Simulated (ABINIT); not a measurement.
## Run report: MoPt, optical-spectrum calculation (part 1 of 2)

- system: MoPt (2 atoms in the cell)
- method: Kohn-Sham DFT of a periodic cell, LDA, PseudoDojo NC SR LDA v0.4.1 standard, no spin polarisation (ABINIT 10.8.3)

The structure derives from a Materials Project entry.

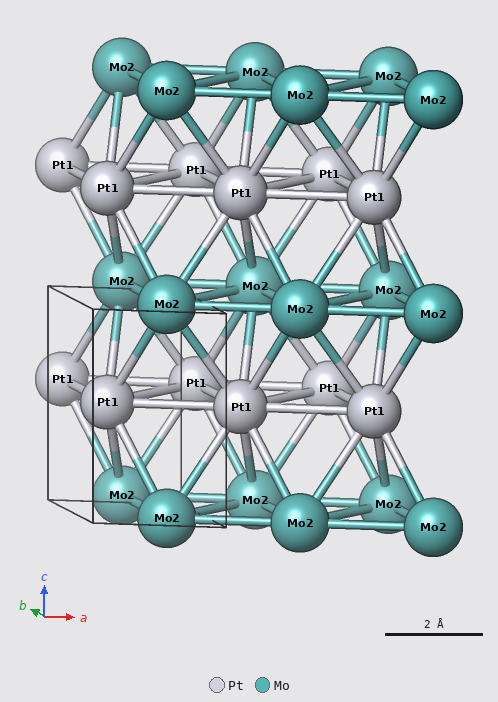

Figure 1. The structure (ball-and-stick view of the cell of the calculation, repeated 3 × 2 × 2, seen slightly off an axis; atoms are numbered from 1 in the order of the input).

Input
```
# Datasets
ndtset 3

# Pseudopotentials
pp_dirpath "./"
pseudos "Pt.upf, Mo.upf"

# Structure
acell 3*1.0 Angstrom
rprim
     2.8214747274     0.0000000000     0.0000000000
    -1.4107373637     2.4434687900     0.0000000000
     0.0000000000     0.0000000000     4.5270880000
ntypat 2
znucl 78 42
natom 2
typat 1 2
xred
            1/3            2/3            1/2
            2/3            1/3            0.0

# Plane-wave basis
ecut 952.398519 eV

# k points
ngkpt 18 18 10
nshiftk 1
shiftk 0.0 0.0 0.5
istwfk *1

# Exchange and correlation
ixc 7

# Bands and occupations
occopt 4
tsmear 0.00499791

# SCF cycle
nstep 80

# Output
iomode 3
prteig 0
prtebands 0

# Dataset 1: ground state
nband1 20
tolvrs1 1.0e-12
prtden1 1
prtwf1 0
kptopt1 1

# Dataset 2: empty bands at fixed density
iscf2 -3
getden2 1
nband2 26
nbdbuf2 4
tolwfr2 1.0e-12
nstep2 120
prtden2 0
kptopt2 1

# Dataset 3: wave functions and velocity matrix elements in the full zone
optdriver3 8
wfk_task3 "wfk_optics_fullbz"
getwfk3 2
nband3 22
kptopt3 1
prtevk3 1
inclvkb3 2
```

File optic.abi
```
&FILES
 ddkfile_1 = 'runo_DS3_1_EVK.nc',
 ddkfile_2 = 'runo_DS3_2_EVK.nc',
 ddkfile_3 = 'runo_DS3_3_EVK.nc',
 wfkfile = 'runo_DS3_WFK.nc'
/
&PARAMETERS
 broadening = 0.007350,
 domega = 0.002,
 maxomega = 0.8,
 scissor = 0.000000,
 tolerance = 0.002
/
&COMPUTATIONS
 num_lin_comp = 2,
 lin_comp = 11,33,
 num_nonlin_comp = 0
/
```

Run on 4 threads of Intel Xeon @ 2.50GHz (Skylake/Cascade Lake), 189 GiB of memory available, shared host.

Launched with:
```bash
mpirun --bind-to none -np 4 abinit run.abi > log 2>&1
optic optic.abi > optic.log 2>&1
```

The program's output
```
.Version 10.8.3 of ABINIT
 DATASET    1 : space group P-6 m 2 (#187); Bravais hP (primitive hexag.)
================================================================================
 Values of the parameters that define the memory need for DATASET  1.
     intxc =       0    ionmov =       0      iscf =       7    lmnmax =       8
     lnmax =       8     mgfft =      48  mpssoang =       4    mqgrid =    3001
     natom =       2  nloc_mem =       1    nspden =       1   nspinor =       1
    nsppol =       1      nsym =      12    n1xccc =    2501    ntypat =       2
    occopt =       4   xclevel =       1
       mpw =        2109          nfft =       43200          nkpt =         185
================================================================================
================================================================================

 DATASET    2 : space group P-6 m 2 (#187); Bravais hP (primitive hexag.)
================================================================================
 Values of the parameters that define the memory need for DATASET  2.
     intxc =       0    ionmov =       0      iscf =      -3    lmnmax =       8
     lnmax =       8     mgfft =      48  mpssoang =       4    mqgrid =    3001
     natom =       2  nloc_mem =       1    nspden =       1   nspinor =       1
    nsppol =       1      nsym =      12    n1xccc =    2501    ntypat =       2
    occopt =       4   xclevel =       1
       mpw =        2109          nfft =       43200          nkpt =         185
================================================================================
================================================================================

 DATASET    3 : space group P-6 m 2 (#187); Bravais hP (primitive hexag.)
================================================================================
 Values of the parameters that define the memory need for DATASET  3.
     intxc =       0    ionmov =       0      iscf =       7    lmnmax =       8
     lnmax =       8     mgfft =      48  mpssoang =       4    mqgrid =    3001
     natom =       2  nloc_mem =       1    nspden =       1   nspinor =       1
    nsppol =       1      nsym =      12    n1xccc =    2501    ntypat =       2
    occopt =       4   xclevel =       1
       mpw =        2109          nfft =       43200          nkpt =         185
================================================================================
================================================================================

--------------------------------------------------------------------------------
------------- Echo of variables that govern the present computation ------------
--------------------------------------------------------------------------------
 -outvars: echo values of preprocessed input variables --------
            acell      1.8897261259E+00  1.8897261259E+00  1.8897261259E+00 Bohr
              amu      1.95080000E+02  9.59400000E+01
             ecut      3.50000000E+01 Hartree
           getden1          0
           getden2          1
           getden3          0
           getwfk1          0
           getwfk2          0
           getwfk3          2
             iscf1          7
             iscf2         -3
             iscf3          7
              ixc           7
           jdtset        1    2    3
                       outvar_i_n : Printing only first  50 k-points.
         kptrlatt       18    0    0      0   18    0      0    0   10
          kptrlen      8.55495647E+01
            natom           2
            nband1         20
            nband2         26
            nband3         22
           nbdbuf1          0
           nbdbuf2          4
           nbdbuf3          0
           ndtset           3
            ngfft          30      30      48
             nkpt         185
            nstep1         80
            nstep2        120
            nstep3         80
             nsym          12
           ntypat           2
                       prtocc : prtvol=0, do not print more k-points.
                       prtocc : prtvol=0, do not print more k-points.
                       prtocc : prtvol=0, do not print more k-points.
           occopt           4
        optdriver1          0
        optdriver2          0
        optdriver3          8
           prtden1          1
           prtden2          0
           prtden3          1
        prtebands           0
           prteig           0
           prtevk1          0
           prtevk2          0
           prtevk3          1
            prtwf1          0
            prtwf2          1
            prtwf3          1
            rprim      2.8214747274E+00  0.0000000000E+00  0.0000000000E+00
                      -1.4107373637E+00  2.4434687900E+00  0.0000000000E+00
                       0.0000000000E+00  0.0000000000E+00  4.5270880000E+00
           shiftk      0.00000000E+00  0.00000000E+00  5.00000000E-01
          spgroup         187
           tolvrs1     1.00000000E-12
           tolvrs2     0.00000000E+00
           tolvrs3     0.00000000E+00
           tolwfr1     0.00000000E+00
           tolwfr2     1.00000000E-12
           tolwfr3     0.00000000E+00
           tsmear      4.99791000E-03 Hartree
            typat      1  2
         wfk_task1          0
         wfk_task2          0
         wfk_task3          7
                       outvars : Printing only first  50 k-points.
           xangst      1.4362713765E-16  1.6289791933E+00  2.2635440000E+00
                       1.4107373637E+00  8.1448959667E-01  0.0000000000E+00
            xcart      2.7141595442E-16  3.0783245402E+00  4.2774782339E+00
                       2.6659072530E+00  1.5391622701E+00  0.0000000000E+00
             xred      3.3333333333E-01  6.6666666667E-01  5.0000000000E-01
                       6.6666666667E-01  3.3333333333E-01  0.0000000000E+00
            znucl       78.00000   42.00000

================================================================================

 chkinp: Checking input parameters for consistency, jdtset=   1.

 chkinp: Checking input parameters for consistency, jdtset=   2.

 chkinp: Checking input parameters for consistency, jdtset=   3.

================================================================================
== DATASET  1 ==================================================================

--- !DatasetInfo
iteration_state: {dtset: 1, }
dimensions: {natom: 2, nkpt: 185, mband: 20, nsppol: 1, nspinor: 1, nspden: 1, mpw: 2109, }
cutoff_energies: {ecut:  35.0, pawecutdg:  -1.0, }
electrons: {nelect:   3.20000000E+01, charge:   0.00000000E+00, occopt:   4.00000000E+00, tsmear:   4.99791000E-03, }
meta: {optdriver: 0, ionmov: 0, optcell: 0, iscf: 7, paral_kgb: 0, }
...

 Exchange-correlation functional for the present dataset will be:
  LDA: Perdew-Wang 92 LSD fit to Ceperley-Alder data - ixc=7
  J.P.Perdew and Y.Wang, PRB 45, 13244 (1992)

 Real(R)+Recip(G) space primitive vectors, cartesian coordinates (Bohr,Bohr^-1):
 R(1)=  5.3318145  0.0000000  0.0000000  G(1)=  0.1875534  0.1082840  0.0000000
 R(2)= -2.6659073  4.6174868  0.0000000  G(2)=  0.0000000  0.2165680  0.0000000
 R(3)=  0.0000000  0.0000000  8.5549565  G(3)=  0.0000000  0.0000000  0.1168913
 Unit cell volume ucvol=  2.1061946E+02 bohr^3
 Angles (23,13,12)=  9.00000000E+01  9.00000000E+01  1.20000000E+02 degrees

 getcut: wavevector=  0.0000  0.0000  0.0000  ngfft=  30  30  48
         ecut(hartree)=     35.000   => boxcut(ratio)=   2.10680

--- Pseudopotential description ------------------------------------------------
- pspini: atom type   1  psp file is ./Pt.upf
  78.00000  18.00000  180309                  znucl, zion, pspdat
12 -1012 3 -1 1340                            pspcod,pspxc,lmax,lloc,mmax
     nproj     2     2     2     2

- pspini: atom type   2  psp file is ./Mo.upf
  42.00000  14.00000  180309                  znucl, zion, pspdat
12 -1012 2 -1 1602                            pspcod,pspxc,lmax,lloc,mmax
     nproj     2     2     2     0

   1.35698210E+03                                ecore*ucvol(ha*bohr**3)
--------------------------------------------------------------------------------

================================================================================

--- !BeginCycle
iteration_state: {dtset: 1, }
solver: {iscf: 7, nstep: 80, nline: 4, wfoptalg: 0, }
tolerances: {tolvrs: 1.00E-12, }
...

     iter   Etot(hartree)      deltaE(h)  residm     vres2
 ETOT  1  -200.75693236611    -2.008E+02 6.044E-01 1.096E+03
 ETOT  2  -200.33856415446     4.184E-01 1.566E-01 5.948E+03
 ETOT  3  -201.06169678947    -7.231E-01 6.044E-02 2.038E+01
 ETOT  4  -201.06654615306    -4.849E-03 1.841E-02 1.219E+01
 ETOT  5  -201.06787399256    -1.328E-03 3.493E-03 2.401E-01
 ETOT  6  -201.06790206534    -2.807E-05 4.702E-03 7.854E-04
 ETOT  7  -201.06790221813    -1.528E-07 8.043E-04 4.930E-05
 ETOT  8  -201.06790222587    -7.737E-09 5.617E-04 6.511E-07
 ETOT  9  -201.06790222597    -1.010E-10 1.794E-04 2.455E-08
 ETOT 10  -201.06790222598    -4.803E-12 2.059E-04 3.864E-09
 ETOT 11  -201.06790222598     1.478E-12 5.815E-05 1.026E-11
 ETOT 12  -201.06790222598    -1.393E-12 1.068E-04 4.528E-13

 At SCF step   12       vres2   =  4.53E-13 < tolvrs=  1.00E-12 =>converged.

 Cartesian components of stress tensor (hartree/bohr^3)
  sigma(1 1)=  6.11245244E-04  sigma(3 2)=  0.00000000E+00
  sigma(2 2)=  6.11245245E-04  sigma(3 1)=  0.00000000E+00
  sigma(3 3)=  5.86334760E-04  sigma(2 1)=  0.00000000E+00
```
